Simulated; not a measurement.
# CH5F2NSi: single points with varied inputs

How do the results and run time of CH5F2NSi respond when the settings are drawn wide?

Method: the settings change from run to run; program: unnamed code, Gaussian basis.

### Step 1. The relaxed structure

An earlier PBE0-D4 in a triple-zeta def2 set relaxation fixed the geometry.

10 atoms, charge 0, spin multiplicity 1.

Atoms are counted from 1 here; the program's logs count them from 0.

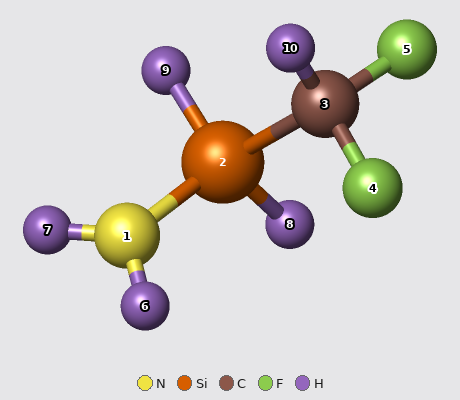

The geometry (nitrogen yellow, silicon orange, carbon brown, fluorine green, hydrogen purple); atoms are numbered from 1 in the order of the file.

### Step 2. SPW92/def2-SVPD

in.yaml

```yaml
crystal:
  periodic: [false, false, false]
  atoms:
    - {symbol: N, position_ang: [-0.195269, 0.563169, 1.541335]}
    - {symbol: Si, position_ang: [-0.604140, 0.371664, -0.105915]}
    - {symbol: C, position_ang: [0.776624, -0.643137, -0.964912]}
    - {symbol: F, position_ang: [0.895803, -1.861112, -0.343418]}
    - {symbol: F, position_ang: [0.454748, -0.885669, -2.270884]}
    - {symbol: H, position_ang: [-0.183656, -0.210237, 2.184631]}
    - {symbol: H, position_ang: [-0.314925, 1.444298, 2.009709]}
    - {symbol: H, position_ang: [-1.861905, -0.373692, -0.380344]}
    - {symbol: H, position_ang: [-0.654741, 1.723570, -0.715640]}
    - {symbol: H, position_ang: [1.770560, -0.180053, -0.951760]}
basis:
  gaussian: {orbitals: def2-SVPD}
hamiltonian: {xc: {name: SPW92}}
output: {forces: true}
```

Launch:

```
> dft run in.yaml --threads 4 --pin off --events-out ev --progress --plain --max-ram 10444MiB
```

The program printed, shortened:

```text
Functional definition: SPW92
  name "SPW92"
  cite "Dirac, Proc. Camb. Phil. Soc. 26, 376 (1930) doi:10.1017/S0305004100016108"
  cite "Slater, Phys. Rev. 81, 385 (1951) doi:10.1103/PhysRev.81.385"
  cite "Perdew & Wang, Phys. Rev. B 45, 13244 (1992) doi:10.1103/PhysRevB.45.13244"
[...]
1262 factors; their error is unknown
[...]
mean field -15823.71745105 eV, -581.5108906253 hartree, gradient 1.4e-5 eV, S^2 0.000000; 0 other end points of the search recorded, 0 dependent functions left out
[...]
reference -15823.71749497 eV, -581.5108922390 hartree; 25, 25 occupied and 125, 125 virtual orbitals, 1262 factors
Total energy: -15823.71749497 eV, -581.5108922390 hartree
Atom 0 at    -0.195269     0.563169     1.541335 Å, force     0.095583    -0.024201    -0.295819 eV/Å
Atom 1 at    -0.604140     0.371664    -0.105915 Å, force     0.167331    -0.176258    -0.280237 eV/Å
Atom 2 at     0.776624    -0.643137    -0.964912 Å, force    -0.536446    -0.370673    -0.085920 eV/Å
Atom 3 at     0.895803    -1.861112    -0.343418 Å, force    -0.034895     0.106130    -0.023354 eV/Å
Atom 4 at     0.454748    -0.885669    -2.270884 Å, force    -0.005649     0.027264     0.106876 eV/Å
Atom 5 at    -0.183656    -0.210237     2.184631 Å, force     0.049000    -0.555310     0.442645 eV/Å
Atom 6 at    -0.314925     1.444298     2.009709 Å, force    -0.040323     0.631601     0.317395 eV/Å
Atom 7 at    -1.861905    -0.373692    -0.380344 Å, force    -0.272552    -0.194392    -0.073907 eV/Å
Atom 8 at    -0.654741     1.723570    -0.715640 Å, force     0.005661     0.292323    -0.123386 eV/Å
Atom 9 at     1.770560    -0.180053    -0.951760 Å, force     0.572290     0.263517     0.015707 eV/Å
Dipole moment:    -0.040865     0.397779     0.461076 e Å
```

Run time: 0.85 s. Hardware: 4 threads of AMD EPYC 7B13, shared host.

Largest force 0.712 eV/Å, dipole 2.93 D.

### Step 3. wB97X/aug-pcseg-2

This run has atoms shaken by 0.03 Å.

in.yaml

```yaml
crystal:
  periodic: [false, false, false]
  atoms:
    - {symbol: N, position_ang: [-0.237070, 0.573118, 1.554873]}
    - {symbol: Si, position_ang: [-0.588004, 0.377859, -0.195261]}
    - {symbol: C, position_ang: [0.716268, -0.618257, -0.888965]}
    - {symbol: F, position_ang: [0.890566, -1.848658, -0.342587]}
    - {symbol: F, position_ang: [0.507703, -0.934539, -2.247611]}
    - {symbol: H, position_ang: [-0.189326, -0.227065, 2.199989]}
    - {symbol: H, position_ang: [-0.322137, 1.422327, 1.988451]}
    - {symbol: H, position_ang: [-1.856951, -0.363171, -0.426725]}
    - {symbol: H, position_ang: [-0.645187, 1.734039, -0.737900]}
    - {symbol: H, position_ang: [1.778099, -0.165516, -0.954216]}
basis:
  gaussian: {orbitals: aug-pcseg-2}
hamiltonian: {xc: {name: wB97X}}
output: {forces: true}
```

Launched as before.

The program printed, shortened:

```text
Functional definition: wB97X
  name "wB97X"
  cite "Chai & Head-Gordon, J. Chem. Phys. 128, 084106 (2008) doi:10.1063/1.2834918"
  cite "Becke, J. Chem. Phys. 107, 8554 (1997) doi:10.1063/1.475007"
[...]
  # The coefficients of nought are those of the uniform gas.
[...]
      + exact_x_lr(omega)
[...]
      + integral(e_c_pw_opposite_spin*poly(b97_u_opposite, 1, cos1, cos2, cos3, cos4))
1428 factors; their error is unknown
616 factors; integrals over basis functions are off by at most 2.6e-5 eV
[...]
mean field -15921.77183117 eV, -585.1143226310 hartree, gradient 2.8e-5 eV, S^2 0.000000; 0 other end points of the search recorded, 0 dependent functions left out
[...]
reference -15921.77177045 eV, -585.1143203993 hartree; 25, 25 occupied and 324, 324 virtual orbitals, 1428 factors
Total energy: -15921.77177045 eV, -585.1143203993 hartree
Atom 0 at    -0.237070     0.573118     1.554873 Å, force     0.055257    -3.247640    -2.437318 eV/Å
Atom 1 at    -0.588004     0.377859    -0.195261 Å, force    -2.159930     1.208270     3.606025 eV/Å
Atom 2 at     0.716268    -0.618257    -0.888965 Å, force     4.807780    -1.571564    -3.234852 eV/Å
Atom 3 at     0.890566    -1.848658    -0.342587 Å, force    -0.331582    -0.150586     1.014614 eV/Å
Atom 4 at     0.507703    -0.934539    -2.247611 Å, force    -0.631440     0.648296     0.339874 eV/Å
Atom 5 at    -0.189326    -0.227065     2.199989 Å, force    -0.101210     0.911384    -0.711770 eV/Å
Atom 6 at    -0.322137     1.422327     1.988451 Å, force    -0.225017     2.163577     1.177458 eV/Å
Atom 7 at    -1.856951    -0.363171    -0.426725 Å, force     0.098766     0.077709    -0.119299 eV/Å
Atom 8 at    -0.645187     1.734039    -0.737900 Å, force     0.128982     0.180031    -0.281655 eV/Å
Atom 9 at     1.778099    -0.165516    -0.954216 Å, force    -1.641607    -0.219478     0.646924 eV/Å
Dipole moment:    -0.038754     0.405619     0.376397 e Å
```

It took 16 s on 4 threads of AMD EPYC 7B13, shared host; peak memory 1.7 GiB.

Largest force 6.004 eV/Å, dipole 2.66 D.

### Step 4. LC-wPBE/STO-3G

This run has finite nuclei.

in.yaml

```yaml
crystal:
  periodic: [false, false, false]
  atoms:
    - {symbol: N, position_ang: [-0.195269, 0.563169, 1.541335]}
    - {symbol: Si, position_ang: [-0.604140, 0.371664, -0.105915]}
    - {symbol: C, position_ang: [0.776624, -0.643137, -0.964912]}
    - {symbol: F, position_ang: [0.895803, -1.861112, -0.343418]}
    - {symbol: F, position_ang: [0.454748, -0.885669, -2.270884]}
    - {symbol: H, position_ang: [-0.183656, -0.210237, 2.184631]}
    - {symbol: H, position_ang: [-0.314925, 1.444298, 2.009709]}
    - {symbol: H, position_ang: [-1.861905, -0.373692, -0.380344]}
    - {symbol: H, position_ang: [-0.654741, 1.723570, -0.715640]}
    - {symbol: H, position_ang: [1.770560, -0.180053, -0.951760]}
basis:
  gaussian: {orbitals: STO-3G, nuclear_model: gaussian}
hamiltonian: {xc: {name: LC-wPBE}}
output: {forces: true}
```

Launched as before.

The program printed, shortened:

```text
Functional definition: LC-wPBE
  name "LC-wPBE"
  cite "Vydrov & Scuseria, J. Chem. Phys. 125, 234109 (2006) doi:10.1063/1.2409292"
  cite "Heyd & Scuseria, J. Chem. Phys. 120, 7274 (2004) doi:10.1063/1.1668634"
  cite "Ernzerhof & Perdew, J. Chem. Phys. 109, 3313 (1998) doi:10.1063/1.476928"
  cite "Perdew, Burke & Ernzerhof, Phys. Rev. Lett. 77, 3865 (1996) doi:10.1103/PhysRevLett.77.3865"
  parent pbe
[...]
453 factors; integrals over basis functions are off by at most 3.7e-5 eV
187 factors; integrals over basis functions are off by at most 3.1e-6 eV
[...]
mean field -15708.78186551 eV, -577.2870857627 hartree, gradient 2.6e-5 eV, S^2 0.000000; 0 other end points of the search recorded, 0 dependent functions left out
[...]
reference -15708.78186551 eV, -577.2870857628 hartree; 25, 25 occupied and 9, 9 virtual orbitals, 453 factors
Total energy: -15708.78186551 eV, -577.2870857628 hartree
Atom 0 at    -0.195269     0.563169     1.541335 Å, force    -0.009882    -0.087968    -0.875188 eV/Å
Atom 1 at    -0.604140     0.371664    -0.105915 Å, force    -0.711512     0.869506    -0.860125 eV/Å
Atom 2 at     0.776624    -0.643137    -0.964912 Å, force    -0.665273     0.768102     0.734143 eV/Å
Atom 3 at     0.895803    -1.861112    -0.343418 Å, force     0.251036    -1.893693     1.038150 eV/Å
Atom 4 at     0.454748    -0.885669    -2.270884 Å, force    -0.528879    -0.287921    -2.242683 eV/Å
Atom 5 at    -0.183656    -0.210237     2.184631 Å, force     0.018676    -0.813495     0.666390 eV/Å
Atom 6 at    -0.314925     1.444298     2.009709 Å, force    -0.121313     0.945793     0.526130 eV/Å
Atom 7 at    -1.861905    -0.373692    -0.380344 Å, force     0.848012     0.578354     0.302215 eV/Å
Atom 8 at    -0.654741     1.723570    -0.715640 Å, force    -0.080661    -1.009145     0.487096 eV/Å
Atom 9 at     1.770560    -0.180053    -0.951760 Å, force     0.999796     0.930467     0.223872 eV/Å
Dipole moment:    -0.150180     0.252653     0.270499 e Å
```

It took 0.6 s on 4 threads of AMD EPYC 7B13, shared host.

Largest force 2.322 eV/Å, dipole 1.92 D.

### Step 5. wB97X/def2-TZVPP

Options: coordinates scaled by 0.92, high accuracy, the search for lower states set to off.

in.yaml

```yaml
crystal:
  periodic: [false, false, false]
  atoms:
    - {symbol: N, position_ang: [-0.179647, 0.518116, 1.418028]}
    - {symbol: Si, position_ang: [-0.555809, 0.341931, -0.097442]}
    - {symbol: C, position_ang: [0.714494, -0.591686, -0.887719]}
    - {symbol: F, position_ang: [0.824138, -1.712223, -0.315944]}
    - {symbol: F, position_ang: [0.418368, -0.814816, -2.089214]}
    - {symbol: H, position_ang: [-0.168963, -0.193418, 2.009860]}
    - {symbol: H, position_ang: [-0.289731, 1.328754, 1.848932]}
    - {symbol: H, position_ang: [-1.712953, -0.343796, -0.349917]}
    - {symbol: H, position_ang: [-0.602362, 1.585685, -0.658389]}
    - {symbol: H, position_ang: [1.628915, -0.165649, -0.875619]}
basis:
  gaussian: {orbitals: def2-TZVPP}
hamiltonian: {xc: {name: wB97X}}
accuracy: high
scf: {lower_state_search: off}
output: {forces: true}
```

The command is unchanged.

The program printed, shortened:

```text
Functional definition: wB97X
  name "wB97X"
  cite "Chai & Head-Gordon, J. Chem. Phys. 128, 084106 (2008) doi:10.1063/1.2834918"
  cite "Becke, J. Chem. Phys. 107, 8554 (1997) doi:10.1063/1.475007"
[...]
  # The coefficients of nought are those of the uniform gas.
[...]
      + exact_x_lr(omega)
[...]
      + integral(e_c_pw_opposite_spin*poly(b97_u_opposite, 1, cos1, cos2, cos3, cos4))
[...]
4140 factors; integrals over basis functions are off by at most 1.8e-8 eV
436 factors; integrals over basis functions are off by at most 2.4e-9 eV
[...]
mean field -15920.03401232 eV, -585.0504589661 hartree, gradient 4.4e-8 eV, S^2 0.000000; 0 other end points of the search recorded, 0 dependent functions left out
[...]
reference -15920.03400912 eV, -585.0504588484 hartree; 25, 25 occupied and 211, 211 virtual orbitals, 4140 factors
Total energy: -15920.03400912 eV, -585.0504588484 hartree
[...]
Atom 1 at    -0.555809     0.341931    -0.097442 Å, force    -1.331450     0.475399    -2.184095 eV/Å
Atom 2 at     0.714494    -0.591686    -0.887719 Å, force     0.062288     2.833334     1.224430 eV/Å
Atom 3 at     0.824138    -1.712223    -0.315944 Å, force     0.723311    -6.172317     3.485393 eV/Å
Atom 4 at     0.418368    -0.814816    -2.089214 Å, force    -1.627726    -1.022583    -7.002973 eV/Å
Atom 5 at    -0.168963    -0.193418     2.009860 Å, force     0.208310    -3.647023     3.180531 eV/Å
Atom 6 at    -0.289731     1.328754     1.848932 Å, force    -0.433724     4.206844     2.363680 eV/Å
Atom 7 at    -1.712953    -0.343796    -0.349917 Å, force    -2.407157    -1.420901    -0.583208 eV/Å
Atom 8 at    -0.602362     1.585685    -0.658389 Å, force    -0.198141     2.614255    -1.232390 eV/Å
Atom 9 at     1.628915    -0.165649    -0.875619 Å, force     3.555601     1.954702     0.199590 eV/Å
Dipole moment:    -0.006853     0.301687     0.456937 e Å
Checks for a lower state left out: stability, starts, cluster_reference, orbital_swaps, neighbouring_geometries, increment
```

Run time: 21 s. Hardware: 4 threads of AMD EPYC 7B13, shared host; peak memory 1.7 GiB.

Largest force 7.262 eV/Å, dipole 2.63 D.

(Part 1 of 2 ends here.)
